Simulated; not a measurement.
# MgF₂: the ²⁵Mg central transition at 11.7 and 23.5 T

MgF₂, orthorhombic, space group Imma (No. 74). The field gradients at the nuclei come from a PBEsol calculation by the program. ²⁵Mg has spin 5/2. Drawn is its central transition under fast spinning, to second order in the quadrupolar coupling, with 4.0 ppm of broadening; dotted lines mark the isotropic shift.

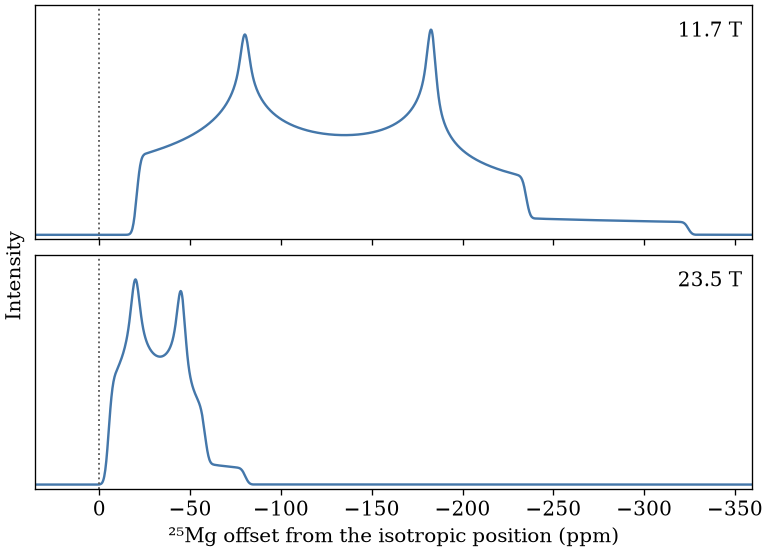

```
site                neighbours  atoms in the computed cell  C_Q (MHz)     η
  Mg  five F at 1.89 to 2.01 Å                           2       4.45  0.33
```

The steps and horns of the line aren't separate sites; they belong to crystallites turned differently against the field. The second-order effect pulls the line to the right of its isotropic position, the centre of gravity of Mg by 132.0 ppm at 11.7 T and by 32.7 ppm at 23.5 T. In ppm it falls with the square of the field, so the line also narrows by the same factor, 4.0. This is not the usual form of MgF₂, which has the space group P4₂/mnm.

Measured cost: 1.1 s on 4 threads of Arm Neoverse V1, shared host (SCF and fields at the nuclei, PBEsol, MgF2, 6 atoms, k-mesh 5×5×5, cutoff 420 eV).
